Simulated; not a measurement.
# SiO (triplet): one geometry, many settings at distance Si1–O2 = 1.896 Å

What do other methods and options give for SiO (triplet) at this geometry, and how long do they take?

Method: the settings change from run to run; program: unnamed code, Gaussian basis.

26 further runs of the same task are left out: 5 for a known fault of the program, 19 that didn't finish, 2 set aside as unsound or not needed. Runs told in other sessions of the task aren't counted.

## Step 1: The system

The geometry derives from a PBE0/def2-TZVP stationary point (not a proven minimum). One bond is set to the value named and the two fragments are kept rigid.

2 atoms, charge 0, spin multiplicity 3.

Atoms are counted from 1 here; the program's logs count them from 0.

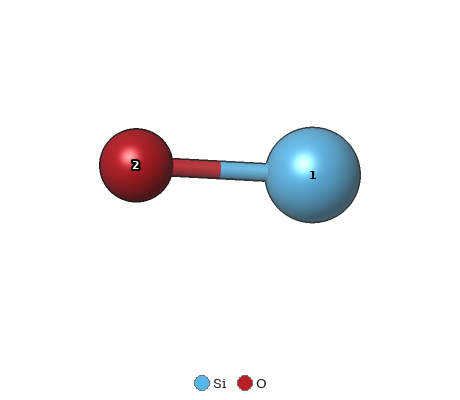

The geometry (silicon blue, oxygen red); atoms are numbered from 1 in the order of the file.

## Step 2: CCSDT/6-31G

in.yaml reads:

```yaml
crystal:
  periodic: [false, false, false]
  atoms:
    - {symbol: Si, position_ang: [0.000000, 0.000000, 0.000000]}
    - {symbol: O, position_ang: [0.000000, 0.000000, 1.896000]}
basis:
  gaussian: {orbitals: 6-31G}
magnetization: {spin_polarized: true, initial_magnetization: 2}
hamiltonian: {xc: {name: B3LYP}}
correlation: {method: ccsdt, electrons: valence}
```

Run with:

```console
$ dft run in.yaml --threads 1 --pin off --events-out ev --progress --plain --max-ram 2393MiB
```

Standard output:

```text
Functional definition: B3LYP
  name "B3LYP"
  cite "Stephens, Devlin, Chabalowski & Frisch, J. Phys. Chem. 98, 11623 (1994) doi:10.1021/j100096a001"
  cite "Becke, Phys. Rev. A 38, 3098 (1988) doi:10.1103/PhysRevA.38.3098"
  cite "Lee, Yang & Parr, Phys. Rev. B 37, 785 (1988) doi:10.1103/PhysRevB.37.785"
  cite "Vosko, Wilk & Nusair, Can. J. Phys. 58, 1200 (1980) doi:10.1139/p80-159"
  parameter a0 = 0.2
  parameter ax = 0.72
  parameter ac = 0.81
  exchange = (1 - a0 - ax)*slater_x + ax*b88_x + a0*exact_x
  correlation = (1 - ac)*vwn_rpa_c + ac*lyp_c
391 factors; integrals over basis functions are off by at most 4.0e-8 eV
mean field evaluation 1: about -9910.7619 eV, gradient 4.0e1 eV
mean field evaluation 2: about -9910.7774 eV, gradient 4.0e1 eV
mean field evaluation 4: about -9917.1430 eV, gradient 1.6e1 eV
mean field evaluation 8: about -9918.9454 eV, gradient 1.1e-1 eV
mean field evaluation 16: about -9918.9471 eV, gradient 1.6e-4 eV
mean field evaluation 32: about -9910.7619 eV, gradient 4.0e1 eV
mean field evaluation 64: about -9918.9904 eV, gradient 5.3e-1 eV
mean field evaluation 96: about -9919.7652 eV, gradient 6.5e-1 eV
mean field -9919.76854237 eV, -364.5447700715 hartree, gradient 1.0e-6 eV, S^2 2.005698; 8 other end points of the search recorded, 0 dependent functions left out
6 core orbitals not correlated: weight in the atoms' cores, before any rotation towards them, 1.000 or more for the frozen orbitals, at most 0.000 for the correlated occupied ones
reference -9894.93530807 eV, -363.6321655434 hartree; 6, 4 occupied and 10, 12 virtual orbitals, 391 factors
second order -3.67748233 eV of doubles, -0.26425961 eV of singles
cycle   1  -3.63612370 eV  change    2.9e-1 eV  update   1.3e-1
cycle   2  -3.95024819 eV  change   -3.1e-1 eV  update   1.0e-1
cycle   3  -4.09995981 eV  change   -1.5e-1 eV  update   2.1e-2
cycle   4  -4.11213800 eV  change   -1.2e-2 eV  update   1.3e-2
cycle   5  -4.11682704 eV  change   -4.7e-3 eV  update   1.1e-2
cycle   6  -4.12809966 eV  change   -1.1e-2 eV  update   9.8e-3
cycle   7  -4.14159323 eV  change   -1.3e-2 eV  update   9.3e-3
cycle   8  -4.14742800 eV  change   -5.8e-3 eV  update   8.9e-3
cycle   9  -4.15557660 eV  change   -8.1e-3 eV  update   8.7e-3
cycle  10  -4.17265180 eV  change   -1.7e-2 eV  update   8.5e-3
cycle  11  -4.21103236 eV  change   -3.8e-2 eV  update   8.1e-3
cycle  12  -4.27230022 eV  change   -6.1e-2 eV  update   6.9e-3
cycle  13  -4.29437489 eV  change   -2.2e-2 eV  update   4.5e-3
cycle  14  -4.29994377 eV  change   -5.6e-3 eV  update   2.8e-3
cycle  15  -4.31477001 eV  change   -1.5e-2 eV  update   1.7e-3
cycle  16  -4.31084526 eV  change    3.9e-3 eV  update   1.0e-3
cycle  17  -4.31066165 eV  change    1.8e-4 eV  update   6.4e-4
cycle  18  -4.31283095 eV  change   -2.2e-3 eV  update   4.0e-4
cycle  19  -4.31226293 eV  change    5.7e-4 eV  update   2.6e-4
cycle  20  -4.31187230 eV  change    3.9e-4 eV  update   1.6e-4
cycle  21  -4.31225787 eV  change   -3.9e-4 eV  update   1.1e-4
cycle  22  -4.31271824 eV  change   -4.6e-4 eV  update   6.9e-5
cycle  23  -4.31282453 eV  change   -1.1e-4 eV  update   2.8e-5
cycle  24  -4.31279707 eV  change    2.7e-5 eV  update   1.9e-5
cycle  25  -4.31281835 eV  change   -2.1e-5 eV  update   1.3e-5
cycle  26  -4.31282155 eV  change   -3.2e-6 eV  update   8.1e-6
cycle  27  -4.31282330 eV  change   -1.8e-6 eV  update   4.9e-6
cycle  28  -4.31283099 eV  change   -7.7e-6 eV  update   3.5e-6
cycle  29  -4.31283379 eV  change   -2.8e-6 eV  update   2.0e-6
cycle  30  -4.31283360 eV  change    1.8e-7 eV  update   1.3e-6
cycle  31  -4.31282922 eV  change    4.4e-6 eV  update   9.5e-7
cycle  32  -4.31282834 eV  change    8.8e-7 eV  update   5.9e-7
WARN: these amplitudes may be one of several solutions (largest doubles amplitude 0.61, level shift 0.00 eV)
Total energy: -9899.24813641 eV, -363.7906590616 hartree
```

Wall time 3.8 s (1 thread of Arm Neoverse V2, shared host).

From the report: ⟨S²⟩ of the determinant 2.006 (pure triplet: 2.00); correlation -4.3128 eV; T1 0.014; largest double amplitude 0.61. The orbitals are Kohn-Sham ones, so correlation energy and T1 don't compare with those on Hartree-Fock orbitals. The report flags that the cluster equations may have other roots.

## Step 3: CCSD on ROHF/STO-3G

in.yaml reads:

```yaml
crystal:
  periodic: [false, false, false]
  atoms:
    - {symbol: Si, position_ang: [0.000000, 0.000000, 0.000000]}
    - {symbol: O, position_ang: [0.000000, 0.000000, 1.896000]}
basis:
  gaussian: {orbitals: STO-3G}
magnetization: {spin_polarized: false, initial_magnetization: 2}
hamiltonian: {pseudopotentials: {relativity: none}}
correlation: {method: ccsd, electrons: outside_noble_gas, diis_vectors: 2}
accuracy: high
```

Launched as before.

Standard output:

```text
Functional definition: HF
  name "HF"
  cite "Fock, Z. Phys. 61, 126 (1930) doi:10.1007/BF01340294"
  parent pbe
  exchange = exact_x
  correlation = 0
224 factors; integrals over basis functions are off by at most 3.9e-8 eV
mean field evaluation 1: about -9769.6932 eV, gradient 2.5e1 eV
mean field evaluation 2: about -9769.7253 eV, gradient 2.5e1 eV
mean field evaluation 4: about -9774.8833 eV, gradient 6.2e0 eV
mean field evaluation 8: about -9775.3928 eV, gradient 1.5e-1 eV
mean field evaluation 16: about -9775.3932 eV, gradient 4.6e-3 eV
mean field evaluation 32: about -9777.6987 eV, gradient 4.1e-3 eV
mean field evaluation 64: about -9775.3932 eV, gradient 3.8e-8 eV
mean field evaluation 96: about -9777.6947 eV, gradient 6.6e-1 eV
mean field evaluation 128: about -9777.4846 eV, gradient 3.3e-1 eV
mean field evaluation 160: about -9777.4868 eV, gradient 4.7e-5 eV
mean field evaluation 192: about -9777.6975 eV, gradient 4.0e-2 eV
mean field evaluation 224: about -9772.9078 eV, gradient 7.7e-2 eV
mean field evaluation 256: about -9775.3932 eV, gradient 1.8e-3 eV
mean field evaluation 288: about -9777.4855 eV, gradient 3.8e-1 eV
mean field evaluation 320: about -9770.4570 eV, gradient 7.8e0 eV
mean field evaluation 352: about -9772.0168 eV, gradient 1.1e0 eV
mean field evaluation 384: about -9772.0539 eV, gradient 2.6e-1 eV
mean field evaluation 416: about -9775.3932 eV, gradient 1.4e-4 eV
mean field evaluation 448: about -9769.3759 eV, gradient 4.3e0 eV
mean field evaluation 480: about -9777.4877 eV, gradient 4.5e-2 eV
mean field evaluation 512: about -9772.0085 eV, gradient 9.3e-2 eV
mean field evaluation 544: about -9772.8080 eV, gradient 2.1e0 eV
mean field evaluation 576: about -9775.3932 eV, gradient 4.2e-3 eV
mean field evaluation 608: about -9772.0085 eV, gradient 7.6e-2 eV
mean field -9777.69751472 eV, -359.3237561045 hartree, gradient 3.5e-8 eV, S^2 2.000000; 13 other end points of the search recorded, 0 dependent functions left out
mean field evaluation 640: about -9777.5592 eV, gradient 2.5e-1 eV
mean field evaluation 672: about -9777.7283 eV, gradient 8.3e-1 eV
determinant -9777.69751472 eV, -359.3237561045 hartree, with singles and doubles -9779.25214546 eV, -359.3808877306 hartree
determinant -9777.48682005 eV, -359.3160132181 hartree, with singles and doubles -9778.97075165 eV, -359.3705466989 hartree
determinant -9775.39317695 eV, -359.2390732534 hartree, with singles and doubles -9777.55793770 eV, -359.3186267437 hartree
determinant -9777.69751472 eV, -359.3237561045 hartree, with singles and doubles -9779.28948071 eV, -359.3822597757 hartree
determinant -9777.48682005 eV, -359.3160132181 hartree, with singles and doubles -9778.97752820 eV, -359.3707957322 hartree
6 core orbitals not correlated: weight in the atoms' cores, before any rotation towards them, 1.000 or more for the frozen orbitals, at most 0.000 for the correlated occupied ones
reference -9777.69751472 eV, -359.3237561045 hartree; 6, 4 occupied and 2, 4 virtual orbitals, 224 factors
second order -1.06240325 eV of doubles, -0.01368356 eV of singles
cycle   1  -1.59196543 eV  change    5.6e-7 eV  update   3.3e-6
cycle   2  -1.59196862 eV  change   -3.2e-6 eV  update   2.3e-6
cycle   3  -1.59196848 eV  change    1.4e-7 eV  update   1.3e-6
cycle   4  -1.59196856 eV  change   -8.3e-8 eV  update   5.6e-7
cycle   5  -1.59196849 eV  change    7.0e-8 eV  update   4.4e-7
cycle   6  -1.59196849 eV  change   -3.1e-9 eV  update   3.5e-7
cycle   7  -1.59196835 eV  change    1.4e-7 eV  update   3.3e-7
cycle   8  -1.59196776 eV  change    5.9e-7 eV  update   3.9e-7
cycle   9  -1.59196731 eV  change    4.5e-7 eV  update   3.6e-7
cycle  10  -1.59196660 eV  change    7.1e-7 eV  update   3.2e-7
cycle  11  -1.59196599 eV  change    6.1e-7 eV  update   2.7e-7
cycle  12  -1.59196558 eV  change    4.1e-7 eV  update   2.1e-7
cycle  13  -1.59196541 eV  change    1.7e-7 eV  update   1.6e-7
cycle  14  -1.59196514 eV  change    2.7e-7 eV  update   1.2e-7
cycle  15  -1.59196511 eV  change    2.9e-8 eV  update   7.8e-8
cycle  16  -1.59196506 eV  change    5.3e-8 eV  update   6.0e-8
cycle  17  -1.59196509 eV  change   -3.1e-8 eV  update   4.3e-8
cycle  18  -1.59196510 eV  change   -7.1e-9 eV  update   3.8e-8
cycle  19  -1.59196513 eV  change   -3.1e-8 eV  update   3.4e-8
cycle  20  -1.59196514 eV  change   -1.4e-8 eV  update   3.2e-8
cycle  21  -1.59196517 eV  change   -2.4e-8 eV  update   3.0e-8
cycle  22  -1.59196520 eV  change   -2.9e-8 eV  update   2.9e-8
cycle  23  -1.59196524 eV  change   -4.0e-8 eV  update   2.7e-8
cycle  24  -1.59196527 eV  change   -3.1e-8 eV  update   2.4e-8
cycle  25  -1.59196533 eV  change   -5.7e-8 eV  update   2.1e-8
cycle  26  -1.59196535 eV  change   -2.2e-8 eV  update   1.6e-8
cycle  27  -1.59196537 eV  change   -1.9e-8 eV  update   1.2e-8
cycle  28  -1.59196537 eV  change   -2.6e-9 eV  update   8.8e-9
cycle  29  -1.59196537 eV  change   -2.4e-9 eV  update   6.8e-9
cycle  30  -1.59196537 eV  change    4.6e-9 eV  update   5.6e-9
cycle  31  -1.59196537 eV  change    1.1e-9 eV  update   4.9e-9
cycle  32  -1.59196536 eV  change    3.0e-9 eV  update   4.5e-9
cycle  33  -1.59196536 eV  change    1.8e-9 eV  update   4.3e-9
cycle  34  -1.59196536 eV  change    4.9e-9 eV  update   4.1e-9
cycle  35  -1.59196535 eV  change    3.1e-9 eV  update   3.8e-9
cycle  36  -1.59196535 eV  change    4.1e-9 eV  update   3.6e-9
cycle  37  -1.59196534 eV  change    5.4e-9 eV  update   3.3e-9
cycle  38  -1.59196534 eV  change    7.1e-9 eV  update   2.7e-9
cycle  39  -1.59196533 eV  change    2.6e-9 eV  update   2.0e-9
cycle  40  -1.59196533 eV  change    2.6e-9 eV  update   1.5e-9
cycle  41  -1.59196533 eV  change   3.3e-10 eV  update   1.1e-9
cycle  42  -1.59196533 eV  change   1.8e-10 eV  update  9.1e-10
cycle  43  -1.59196533 eV  change  -6.2e-10 eV  update  7.7e-10
cycle  44  -1.59196533 eV  change  -1.4e-10 eV  update  6.9e-10
cycle  45  -1.59196533 eV  change  -3.5e-10 eV  update  6.4e-10
cycle  46  -1.59196533 eV  change  -4.1e-10 eV  update  6.2e-10
cycle  47  -1.59196533 eV  change  -7.5e-10 eV  update  5.7e-10
cycle  48  -1.59196533 eV  change  -4.1e-10 eV  update  5.4e-10
cycle  49  -1.59196533 eV  change  -8.5e-10 eV  update  5.0e-10
cycle  50  -1.59196533 eV  change  -8.2e-10 eV  update  4.3e-10
cycle  51  -1.59196534 eV  change  -7.6e-10 eV  update  3.4e-10
WARN: the results are in doubt because among natural orbitals full CI differs from the method by -0.392 eV
Total energy: -9779.28948005 eV, -359.3822597515 hartree
In doubt: among natural orbitals full CI differs from the method by -0.392 eV
```

It took 0.63 s on 1 thread of Arm Neoverse V2, shared host.

From the report: correlation -1.5920 eV; T1 0.036; largest double amplitude 0.18. Mind the lines of doubt at the end of the log.

## Step 4: CASSCF(2,8)/def2-SVP

in.yaml reads:

```yaml
crystal:
  periodic: [false, false, false]
  atoms:
    - {symbol: Si, position_ang: [0.000000, 0.000000, 0.000000]}
    - {symbol: O, position_ang: [0.000000, 0.000000, 1.896000]}
basis:
  gaussian: {orbitals: def2-SVP}
magnetization: {spin_polarized: false, initial_magnetization: 2}
correlation: {active_space: {window: {electrons: 2, orbitals: 8}}}
accuracy: high
```

The command is unchanged.

Standard output:

```text
Functional definition: HF
  name "HF"
  cite "Fock, Z. Phys. 61, 126 (1930) doi:10.1007/BF01340294"
  parent pbe
  exchange = exact_x
  correlation = 0
509 factors; integrals over basis functions are off by at most 4.0e-9 eV
mean field evaluation 1: about -9884.9363 eV, gradient 3.7e1 eV
mean field evaluation 2: about -9884.9666 eV, gradient 3.7e1 eV
mean field evaluation 4: about -9890.0817 eV, gradient 3.6e0 eV
mean field evaluation 8: about -9890.7133 eV, gradient 5.2e-1 eV
mean field evaluation 16: about -9890.7219 eV, gradient 7.1e-2 eV
mean field evaluation 32: about -9890.7220 eV, gradient 9.0e-8 eV
mean field evaluation 64: about -9880.3743 eV, gradient 3.9e1 eV
mean field evaluation 96: about -9891.8721 eV, gradient 2.3e-1 eV
mean field evaluation 128: about -9891.1697 eV, gradient 7.6e0 eV
mean field evaluation 160: about -9891.8730 eV, gradient 4.3e-8 eV
mean field evaluation 192: about -9888.4068 eV, gradient 1.1e0 eV
mean field evaluation 224: about -9890.6091 eV, gradient 1.9e0 eV
mean field -9892.11908177 eV, -363.5286711361 hartree, gradient 8.1e-8 eV, S^2 2.000000; 16 other end points of the search recorded, 0 dependent functions left out
reference -9892.11908177 eV, -363.5286711361 hartree; 12, 10 occupied and 20, 22 virtual orbitals, 509 factors
state -9892.12449454 eV, -363.5288700516 hartree
Total energy: -9892.12449454 eV, -363.5288700516 hartree
```

Wall time 14 s (1 thread of Arm Neoverse V2, shared host).

From the report: 64 determinants; active occupations 1.00, 1.00, 0.00, 0.00, 0.00, 0.00, 0.00, 0.00.

## Step 5: All runs side by side

Where basis and cores are those of an earlier FCI/6-31G run (-9899.3524 eV), and the records show the same count of frozen orbitals and kind of state, the miss against it is given; a blank cell means that this couldn't be shown. † marks a result that the program doubts.

```
                            level         correlated  functions  energy (eV)  from FCI (meV)    time
CCSDT/6-31G (on B3LYP orbitals) †            valence         22   -9899.2481           104.3   3.8 s
            CCSD on ROHF/STO-3G †  outside noble gas         14   -9779.2895                  0.63 s
             CASSCF(2,8)/def2-SVP                            32   -9892.1245                    14 s
```

## Step 6: What came out

| quantity | value |
| --- | --- |
| runs | 3 |
| quickest | CCSD on ROHF/STO-3G †, 0.63 s |
| slowest | CASSCF(2,8)/def2-SVP, 14 s |

What this shows: Total energies in different bases, with other cores or another treatment of relativity can't be set against each other. CASSCF(2,8)/def2-SVP took 22 times as long as CCSD on ROHF/STO-3G †; the jobs differ in more than the method. Cores frozen from Kohn-Sham orbitals shift the total energy.
